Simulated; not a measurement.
# Molecular dynamics of CH$_{4}$OSZn

System: CH$_{4}$OSZn, SMILES SC[O][ZnH].
Method: RKS PBE/def2-SVP.

The geometry comes from this level: PBE0-D4/def2-TZVP. Figures and captions count atoms from 1; the log counts them from 0 in places.

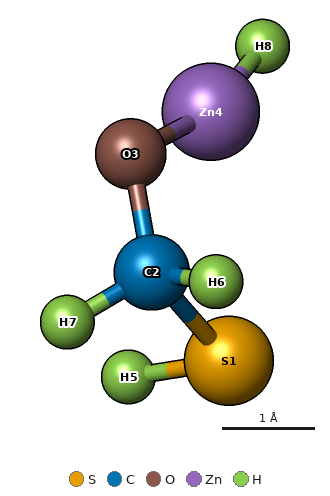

Figure 1. The structure as given in the input (ball-and-stick view, seen at an oblique angle; atoms are numbered from 1 in the order of the input). Sticks mark near contacts. Bond lengths as drawn: C–H 1.10 Å, C–O 1.36 Å, C–S 1.86 Å, H–S 1.34 Å, H–Zn 1.52 Å and O–Zn 1.83 Å.

The input:
```yaml
crystal:
  periodic: [false, false, false]
  atoms:
    - {symbol: S, position_ang: [0.609062, 1.333072, -0.228151]}
    - {symbol: C, position_ang: [0.731118, -0.252060, 0.731712]}
    - {symbol: O, position_ang: [-0.284865, -1.105532, 0.433453]}
    - {symbol: Zn, position_ang: [-1.608704, -0.307476, -0.550973]}
    - {symbol: H, position_ang: [1.070155, 0.837876, -1.389551]}
    - {symbol: H, position_ang: [0.721001, 0.094987, 1.774908]}
    - {symbol: H, position_ang: [1.720066, -0.675319, 0.520044]}
    - {symbol: H, position_ang: [-2.865633, 0.017353, -1.347240]}
basis:
  gaussian: {orbitals: def2-SVP}
hamiltonian: {xc: {name: PBE}}
md: {timestep: 0.5 fs, n_steps: 30, ensemble: nvt_nose_hoover, temperature: 1000, initial_velocities: maxwell_boltzmann, seed: 91}
```

Command:
```bash
dft run in.yaml --threads 4 --pin off --events-out ev --progress --plain --max-ram 10444MiB
```

What the program printed:
```
Functional definition: PBE
  name "PBE"
  cite "Perdew, Burke & Ernzerhof, Phys. Rev. Lett. 77, 3865 (1996) doi:10.1103/PhysRevLett.77.3865"
  parent pbe
  parameter kappa = 0.804
  parameter beta = 0.06672455060314922
  exchange = pbe_x(kappa = kappa, mu = beta*pi^2/3)
  correlation = pbe_c(beta = beta)
1096 factors; their error is unknown
mean field evaluation 1: about -62366.4530 eV, gradient 7.1e1 eV
mean field evaluation 2: about -62254.5944 eV, gradient 2.2e2 eV
mean field evaluation 4: about -62374.8575 eV, gradient 2.5e1 eV
mean field evaluation 8: about -62375.8491 eV, gradient 1.4e-1 eV
mean field evaluation 16: about -62375.7893 eV, gradient 3.2e-4 eV
mean field -62375.78933596 eV, -2292.2679782681 hartree, gradient 5.5e-5 eV, S^2 0.000000; 0 other end points of the search recorded, 0 dependent functions left out
the calculation of the forces begins
reference -62375.78938011 eV, -2292.2679798906 hartree; 32, 32 occupied and 65, 65 virtual orbitals, 1096 factors
md step     0: t =     0.00 fs  T =  1000.0 K  F+E_penalty+E_count = -62375.78933596 eV  E_kin = 0.775560 eV  conserved = -62375.01377597 eV  (26 SCF iters)
these checks for a lower state are left out or cut short: starts, cluster_reference, orbital_swaps, neighbouring_geometries, increment
1096 factors; their error is unknown
mean field -62375.77829582 eV, -2292.2675725503 hartree, gradient 1.1e-5 eV, S^2 0.000000; 0 other end points of the search recorded, 0 dependent functions left out
the calculation of the forces begins
reference -62375.77833992 eV, -2292.2675741708 hartree; 32, 32 occupied and 65, 65 virtual orbitals, 1096 factors
md step     1: t =     0.50 fs  T =   986.1 K  F+E_penalty+E_count = -62375.77829582 eV  E_kin = 0.764793 eV  conserved = -62375.01350294 eV  (30 SCF iters)
[... from here on the SCF iterations and repeated set-up lines of each step are left out, up to the last step ...]
md step     2: t =     1.00 fs  T =   946.6 K  F+E_penalty+E_count = -62375.74723482 eV  E_kin = 0.734172 eV  conserved = -62375.01306360 eV  (30 SCF iters)
md step     3: t =     1.50 fs  T =   889.6 K  F+E_penalty+E_count = -62375.70249795 eV  E_kin = 0.689904 eV  conserved = -62375.01259717 eV  (30 SCF iters)
md step     4: t =     2.00 fs  T =   823.7 K  F+E_penalty+E_count = -62375.65099800 eV  E_kin = 0.638790 eV  conserved = -62375.01221743 eV  (30 SCF iters)
md step     5: t =     2.50 fs  T =   756.3 K  F+E_penalty+E_count = -62375.59847986 eV  E_kin = 0.586527 eV  conserved = -62375.01197305 eV  (30 SCF iters)
md step     6: t =     3.00 fs  T =   692.3 K  F+E_penalty+E_count = -62375.54870367 eV  E_kin = 0.536889 eV  conserved = -62375.01185230 eV  (30 SCF iters)
md step     7: t =     3.50 fs  T =   634.1 K  F+E_penalty+E_count = -62375.50356260 eV  E_kin = 0.491817 eV  conserved = -62375.01180664 eV  (30 SCF iters)
md step     8: t =     4.00 fs  T =   582.9 K  F+E_penalty+E_count = -62375.46377080 eV  E_kin = 0.452077 eV  conserved = -62375.01178522 eV  (30 SCF iters)
md step     9: t =     4.50 fs  T =   539.0 K  F+E_penalty+E_count = -62375.42961925 eV  E_kin = 0.417990 eV  conserved = -62375.01175736 eV  (30 SCF iters)
md step    10: t =     5.00 fs  T =   502.7 K  F+E_penalty+E_count = -62375.40145240 eV  E_kin = 0.389905 eV  conserved = -62375.01171877 eV  (30 SCF iters)
md step    11: t =     5.50 fs  T =   474.9 K  F+E_penalty+E_count = -62375.37976655 eV  E_kin = 0.368306 eV  conserved = -62375.01168176 eV  (30 SCF iters)
md step    12: t =     6.00 fs  T =   456.0 K  F+E_penalty+E_count = -62375.36504714 eV  E_kin = 0.353663 eV  conserved = -62375.01166272 eV  (30 SCF iters)
md step    13: t =     6.50 fs  T =   446.4 K  F+E_penalty+E_count = -62375.35754301 eV  E_kin = 0.346218 eV  conserved = -62375.01166906 eV  (30 SCF iters)
md step    14: t =     7.00 fs  T =   446.0 K  F+E_penalty+E_count = -62375.35716238 eV  E_kin = 0.345885 eV  conserved = -62375.01169523 eV  (30 SCF iters)
md step    15: t =     7.50 fs  T =   454.3 K  F+E_penalty+E_count = -62375.36356390 eV  E_kin = 0.352341 eV  conserved = -62375.01172510 eV  (30 SCF iters)
md step    16: t =     8.00 fs  T =   470.9 K  F+E_penalty+E_count = -62375.37638285 eV  E_kin = 0.365235 eV  conserved = -62375.01174623 eV  (30 SCF iters)
md step    17: t =     8.50 fs  T =   495.5 K  F+E_penalty+E_count = -62375.39538636 eV  E_kin = 0.384328 eV  conserved = -62375.01176745 eV  (29 SCF iters)
md step    18: t =     9.00 fs  T =   527.8 K  F+E_penalty+E_count = -62375.42030818 eV  E_kin = 0.409318 eV  conserved = -62375.01182707 eV  (30 SCF iters)
md step    19: t =     9.50 fs  T =   566.4 K  F+E_penalty+E_count = -62375.45025607 eV  E_kin = 0.439259 eV  conserved = -62375.01197926 eV  (30 SCF iters)
md step    20: t =    10.00 fs  T =   608.3 K  F+E_penalty+E_count = -62375.48291351 eV  E_kin = 0.471806 eV  conserved = -62375.01225680 eV  (30 SCF iters)
md step    21: t =    10.50 fs  T =   648.3 K  F+E_penalty+E_count = -62375.51407802 eV  E_kin = 0.502777 eV  conserved = -62375.01263882 eV  (30 SCF iters)
md step    22: t =    11.00 fs  T =   678.9 K  F+E_penalty+E_count = -62375.53803826 eV  E_kin = 0.526546 eV  conserved = -62375.01303817 eV  (30 SCF iters)
md step    23: t =    11.50 fs  T =   692.8 K  F+E_penalty+E_count = -62375.54889526 eV  E_kin = 0.537327 eV  conserved = -62375.01333721 eV  (30 SCF iters)
md step    24: t =    12.00 fs  T =   684.6 K  F+E_penalty+E_count = -62375.54234613 eV  E_kin = 0.530913 eV  conserved = -62375.01343547 eV  (30 SCF iters)
md step    25: t =    12.50 fs  T =   652.7 K  F+E_penalty+E_count = -62375.51721741 eV  E_kin = 0.506170 eV  conserved = -62375.01328398 eV  (30 SCF iters)
md step    26: t =    13.00 fs  T =   600.6 K  F+E_penalty+E_count = -62375.47621493 eV  E_kin = 0.465784 eV  conserved = -62375.01289495 eV  (29 SCF iters)
md step    27: t =    13.50 fs  T =   536.4 K  F+E_penalty+E_count = -62375.42570540 eV  E_kin = 0.416045 eV  conserved = -62375.01234044 eV  (30 SCF iters)
md step    28: t =    14.00 fs  T =   471.5 K  F+E_penalty+E_count = -62375.37455493 eV  E_kin = 0.365691 eV  conserved = -62375.01174507 eV  (30 SCF iters)
md step    29: t =    14.50 fs  T =   417.7 K  F+E_penalty+E_count = -62375.33217130 eV  E_kin = 0.323976 eV  conserved = -62375.01126293 eV  (30 SCF iters)
these checks for a lower state are left out or cut short: starts, cluster_reference, orbital_swaps, neighbouring_geometries, increment
1096 factors; their error is unknown
mean field -62375.30613093 eV, -2292.2502208106 hartree, gradient 1.3e-5 eV, S^2 0.000000; 0 other end points of the search recorded, 0 dependent functions left out
the calculation of the forces begins
reference -62375.30617566 eV, -2292.2502224544 hartree; 32, 32 occupied and 65, 65 virtual orbitals, 1096 factors
1096 factors; their error is unknown
mean field evaluation 256: about -62375.3592 eV, gradient 1.7e0 eV
mean field -62375.30613093 eV, -2292.2502208106 hartree, gradient 1.3e-5 eV, S^2 0.000000; 1 other end points of the search recorded, 0 dependent functions left out
the calculation of the forces begins
reference -62375.30617566 eV, -2292.2502224544 hartree; 32, 32 occupied and 65, 65 virtual orbitals, 1096 factors
md step    30: t =    15.00 fs  T =   384.7 K  F+E_penalty+E_count = -62375.30613093 eV  E_kin = 0.298345 eV  conserved = -62375.01103085 eV  (29 SCF iters)
```

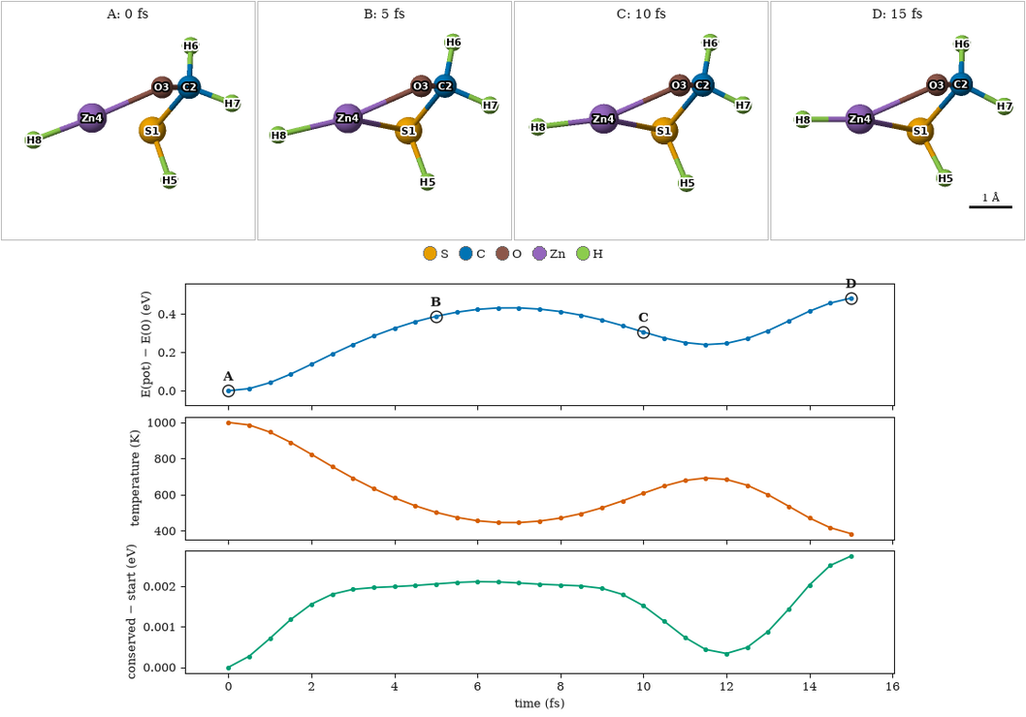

Figure 2. Frames of the molecular dynamics (ball-and-stick, seen at a tilt) above the curves, on which the letters mark them. The trajectory kept here has 31 frames over 15 fs. The temperature starts at 1000 K, ranges from 385 to 1000 K and averages 556 K over the second half. The potential energy ends 0.483 eV above its first value. The conserved quantity stays within 0.0027 eV. After an unweighted best fit of the last frame on the first, the root-mean-square displacement is 0.16 Å.

```
Total energy: -62375.30617566 eV, -2292.2502224544 hartree
Atom 0 at     0.575580     1.330232    -0.254249 Å, force    -0.862985     0.589052     0.955817 eV/Å
Atom 1 at     0.768353    -0.281267     0.820955 Å, force     0.371575    -0.875728    -1.363612 eV/Å
Atom 2 at    -0.193567    -1.208264     0.511535 Å, force    -0.207632     1.445273    -0.452960 eV/Å
Atom 3 at    -1.625637    -0.279372    -0.583383 Å, force     3.651957    -1.068908     1.890036 eV/Å
Atom 4 at     1.229729     0.861392    -1.296859 Å, force     0.551562    -0.492653    -1.029833 eV/Å
Atom 5 at     0.775072     0.159478     1.848235 Å, force    -0.044160    -0.202365     0.069338 eV/Å
Atom 6 at     1.848101    -0.569057     0.495483 Å, force    -1.025603     0.058077     0.745593 eV/Å
Atom 7 at    -2.936887     0.069133    -0.859199 Å, force    -2.434714     0.547252    -0.814379 eV/Å
Dipole moment:     0.116691     0.133025    -0.290160 e Å
```

Trajectory as extended XYZ (Å, eV, eV/Å), 12 of the 31 frames kept, from step=0 to step=30:
```
8
Properties=species:S:1:pos:R:3:forces:R:3 step=0 time_fs=0.0 energy=-62375.78934 temperature=1000.0
S     0.6091    1.3331   -0.2282   -0.0718   0.8447   0.1696
C     0.7311   -0.2521    0.7317   -0.5132  -0.3865  -0.1443
O    -0.2849   -1.1055    0.4335   -0.0794  -0.3874  -0.0052
Zn   -1.6087   -0.3075   -0.5510   -0.1652   0.0830  -0.0738
H     1.0702    0.8379   -1.3896    0.1580  -0.2128  -0.4529
H     0.7210    0.0950    1.7749    0.0934   0.2746   0.6048
H     1.7201   -0.6753    0.5200    0.6407  -0.2000  -0.0633
H    -2.8656    0.0174   -1.3472   -0.0624  -0.0157  -0.0350
8
Properties=species:S:1:pos:R:3:forces:R:3 step=3 time_fs=1.5 energy=-62375.70250 temperature=889.6
S     0.6069    1.3301   -0.2315   -0.5138   1.2009   0.9128
C     0.7213   -0.2500    0.7404    1.1586  -0.9051  -0.6644
O    -0.2669   -1.1141    0.4456   -0.7692  -0.4665  -0.3400
Zn   -1.6097   -0.3048   -0.5543   -0.7001   0.2136  -0.2952
H     1.0792    0.8688   -1.3747    0.4390  -0.5494  -0.9842
H     0.7482    0.0447    1.7898   -0.0044   0.5983   0.8502
H     1.7555   -0.6616    0.5085   -0.3729   0.1660   0.1129
H    -2.9723    0.0578   -1.3377    0.7628  -0.2578   0.4078
8
Properties=species:S:1:pos:R:3:forces:R:3 step=5 time_fs=2.5 energy=-62375.59848 temperature=756.3
S     0.6054    1.3286   -0.2334   -0.6604   1.2620   1.0520
C     0.7157   -0.2495    0.7456    1.9979  -0.9918  -0.5420
O    -0.2555   -1.1201    0.4535   -1.1553  -0.5114  -0.5286
Zn   -1.6105   -0.3031   -0.5566   -0.8968   0.2647  -0.3278
H     1.0901    0.8834   -1.3758    0.4851  -0.6131  -0.9982
H     0.7664    0.0179    1.8096   -0.0684   0.6628   0.5837
H     1.7761   -0.6509    0.5018   -0.8276   0.2967   0.1990
H    -3.0354    0.0819   -1.3270    1.1255  -0.3700   0.5619
8
Properties=species:S:1:pos:R:3:forces:R:3 step=8 time_fs=4.0 energy=-62375.46377 temperature=582.9
S     0.6026    1.3270   -0.2357   -0.6018   1.1016   0.6651
C     0.7105   -0.2502    0.7527    2.7307  -0.8519   0.0901
O    -0.2397   -1.1297    0.4648   -1.6039  -0.5436  -0.7538
Zn   -1.6119   -0.3003   -0.5602   -0.9979   0.2904  -0.2585
H     1.1148    0.8945   -1.3942    0.2940  -0.4685  -0.4646
H     0.7923   -0.0104    1.8480   -0.1945   0.6415  -0.1756
H     1.7917   -0.6296    0.4956   -1.0693   0.3051   0.2488
H    -3.1092    0.1114   -1.3007    1.4426  -0.4745   0.6484
8
Properties=species:S:1:pos:R:3:forces:R:3 step=11 time_fs=5.5 energy=-62375.37977 temperature=474.9
S     0.5995    1.3261   -0.2376   -0.3659   0.8242  -0.0155
C     0.7101   -0.2524    0.7599    2.7885  -0.5749   0.6920
O    -0.2261   -1.1401    0.4750   -1.8795  -0.5052  -0.9036
Zn   -1.6137   -0.2975   -0.5638   -0.9276   0.2640  -0.0966
H     1.1455    0.8957   -1.4223   -0.0465  -0.2130   0.3119
H     0.8139   -0.0250    1.8830   -0.3262   0.5981  -0.8096
H     1.7850   -0.6020    0.4945   -0.8025   0.1269   0.1972
H    -3.1522    0.1307   -1.2606    1.5598  -0.5201   0.6242
8
Properties=species:S:1:pos:R:3:forces:R:3 step=14 time_fs=7.0 energy=-62375.35716 temperature=446.0
S     0.5961    1.3258   -0.2395   -0.1551   0.5993  -0.5339
C     0.7146   -0.2557    0.7684    2.1095  -0.2588   0.9642
O    -0.2150   -1.1511    0.4840   -1.9688  -0.3700  -0.9761
Zn   -1.6158   -0.2945   -0.5674   -0.7126   0.1885   0.1322
H     1.1754    0.8922   -1.4440   -0.3289  -0.0151   0.8811
H     0.8287   -0.0266    1.9012   -0.4123   0.5688  -1.0213
H     1.7619   -0.5719    0.4975   -0.0427  -0.1972   0.0305
H    -3.1620    0.1389   -1.2072    1.5108  -0.5154   0.5233
8
Properties=species:S:1:pos:R:3:forces:R:3 step=16 time_fs=8.0 energy=-62375.37638 temperature=470.9
S     0.5937    1.3258   -0.2409   -0.0773   0.5049  -0.7011
C     0.7199   -0.2582    0.7750    1.3339  -0.0773   0.9263
O    -0.2091   -1.1588    0.4893   -1.9238  -0.2198  -0.9823
Zn   -1.6173   -0.2925   -0.5699   -0.4769   0.1076   0.3199
H     1.1918    0.8895   -1.4487   -0.4345   0.0550   1.0593
H     0.8336   -0.0209    1.9014   -0.4309   0.5564  -0.9105
H     1.7449   -0.5538    0.5001    0.6355  -0.4459  -0.1273
H    -3.1503    0.1381   -1.1652    1.3739  -0.4809   0.4158
8
Properties=species:S:1:pos:R:3:forces:R:3 step=19 time_fs=9.5 energy=-62375.45026 temperature=566.4
S     0.5902    1.3262   -0.2434   -0.0791   0.4427  -0.6684
C     0.7295   -0.2620    0.7862    0.2414  -0.0130   0.4400
O    -0.2023   -1.1705    0.4961   -1.7144   0.0908  -0.9311
Zn   -1.6197   -0.2895   -0.5734    0.0727  -0.0719   0.6605
H     1.2085    0.8863   -1.4368   -0.4451   0.0630   1.0090
H     0.8335   -0.0023    1.8863   -0.3977   0.5521  -0.4082
H     1.7324   -0.5351    0.5013    1.3727  -0.6986  -0.2863
H    -3.1090    0.1287   -1.0952    0.9495  -0.3653   0.1846
8
Properties=species:S:1:pos:R:3:forces:R:3 step=22 time_fs=11.0 energy=-62375.53804 temperature=678.9
S     0.5866    1.3268   -0.2464   -0.2413   0.4696  -0.3057
C     0.7397   -0.2659    0.7981   -0.0452  -0.3349  -0.5781
O    -0.1979   -1.1820    0.5016   -1.3702   0.4785  -0.8177
Zn   -1.6220   -0.2865   -0.5767    0.9533  -0.3409   1.0747
H     1.2159    0.8843   -1.4038   -0.2633  -0.0466   0.5858
H     0.8248    0.0282    1.8629   -0.3085   0.5555   0.3095
H     1.7479   -0.5309    0.4969    1.1154  -0.6352  -0.1305
H    -3.0478    0.1115   -1.0213    0.1597  -0.1461  -0.1382
8
Properties=species:S:1:pos:R:3:forces:R:3 step=25 time_fs=12.5 energy=-62375.51722 temperature=652.7
S     0.5828    1.3278   -0.2496   -0.5457   0.5697   0.3063
C     0.7500   -0.2704    0.8089    0.2898  -0.8061  -1.5384
O    -0.1953   -1.1930    0.5060   -0.9403   0.8916  -0.6698
Zn   -1.6240   -0.2836   -0.5796    2.1754  -0.6920   1.5167
H     1.2180    0.8812   -1.3586    0.0913  -0.2577  -0.1305
H     0.8095    0.0706    1.8456   -0.2069   0.4676   0.7507
H     1.7861   -0.5401    0.4901    0.1427  -0.3479   0.2751
H    -2.9837    0.0913   -0.9504   -1.0064   0.1748  -0.5101
8
Properties=species:S:1:pos:R:3:forces:R:3 step=27 time_fs=13.5 energy=-62375.42571 temperature=536.4
S     0.5801    1.3286   -0.2516   -0.7566   0.6353   0.7118
C     0.7570   -0.2742    0.8148    0.4724  -0.9750  -1.7421
O    -0.1944   -1.1996    0.5085   -0.6367   1.1456  -0.5722
Zn   -1.6250   -0.2818   -0.5813    3.0054  -0.9172   1.7559
H     1.2200    0.8763   -1.3291    0.3517  -0.4076  -0.6275
H     0.7967    0.1045    1.8425   -0.1453   0.2771   0.6584
H     1.8148   -0.5508    0.4883   -0.4773  -0.1498   0.5307
H    -2.9514    0.0795   -0.9087   -1.8134   0.3917  -0.7149
8
Properties=species:S:1:pos:R:3:forces:R:3 step=30 time_fs=15.0 energy=-62375.30613 temperature=384.7
S     0.5756    1.3302   -0.2542   -0.8630   0.5891   0.9558
C     0.7684   -0.2813    0.8210    0.3716  -0.8757  -1.3636
O    -0.1936   -1.2083    0.5115   -0.2076   1.4453  -0.4530
Zn   -1.6256   -0.2794   -0.5834    3.6520  -1.0689   1.8900
H     1.2297    0.8614   -1.2969    0.5516  -0.4927  -1.0298
H     0.7751    0.1595    1.8482   -0.0442  -0.2024   0.0693
H     1.8481   -0.5691    0.4955   -1.0256   0.0581   0.7456
H    -2.9369    0.0691   -0.8592   -2.4347   0.5473  -0.8144
```

Summary:

| quantity | value |
| --- | --- |
| outcome | finished |
| mean temperature over the second half | 556 K |
| trajectory | 30 steps, 15 fs |
| ensemble | nvt_nose_hoover |
| temperature in the input | 1000 K |
| time step | 0.5 fs |
| potential energy (last step) | −62375.3062 eV |
| SCF solution under orbital rotations (last step) | stable |
| largest force (length of the vector) (last step) | 4.249 eV/Å |
| dipole moment (last step) | 1.63 D |
| hardware | 4 threads of INTEL XEON PLATINUM @ 2.30GHz, 23 GiB of memory available, shared host |
| wall time | 16 s (CPU time 57 s) |
| peak memory | 0.45 GiB |

So short a trajectory is not equilibrated. The temperature stays far from the 1000 K of the thermostat over the second half: the run isn't equilibrated.

Hardware used: 4 threads of Intel Xeon Platinum 8581C. The machine was shared with other jobs. The program was a development build.
